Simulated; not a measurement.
# How SrO expands on heating

SrO, cubic, space group Fm3̄m (No. 225), a = 5.195 Å. Computed with PBE phonons from the program in the quasi-harmonic approximation.

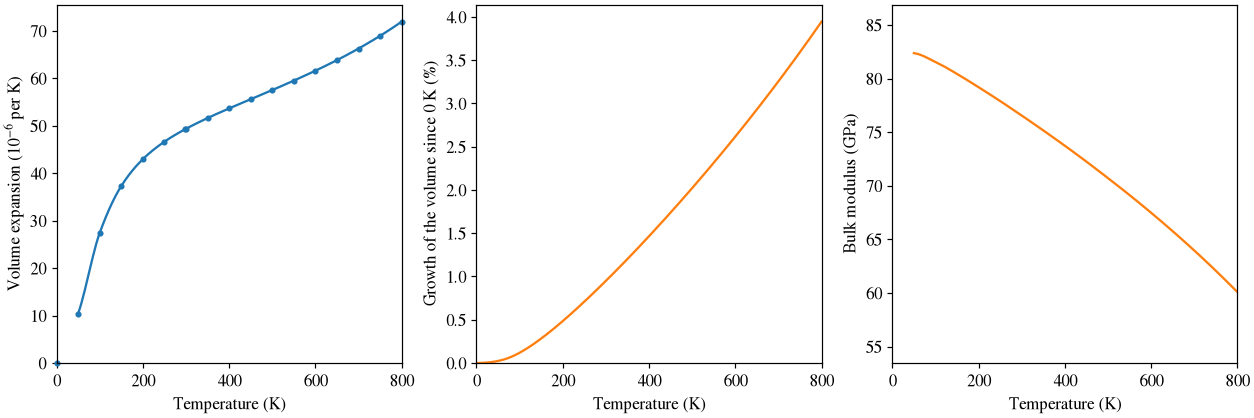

At 300 K the volume grows by 49.4 × 10⁻⁶ per kelvin, which is 16.5 × 10⁻⁶ for a length. From 0 to 800 K the volume grows by 3.95 % in all. The bulk modulus falls from 83 GPa near 0 K to 60 GPa at 800 K. The quasi-harmonic approximation behind this lets the phonons depend on the volume and on nothing else, which fails near melting.

The run (DFPT phonons and thermal expansion, PBE, SrO, 2 atoms, k-mesh 8×8×8, cutoff 487.2 eV, q-mesh 4×4×4) took 9.2 min on 4 threads of Arm Neoverse V1, shared host.
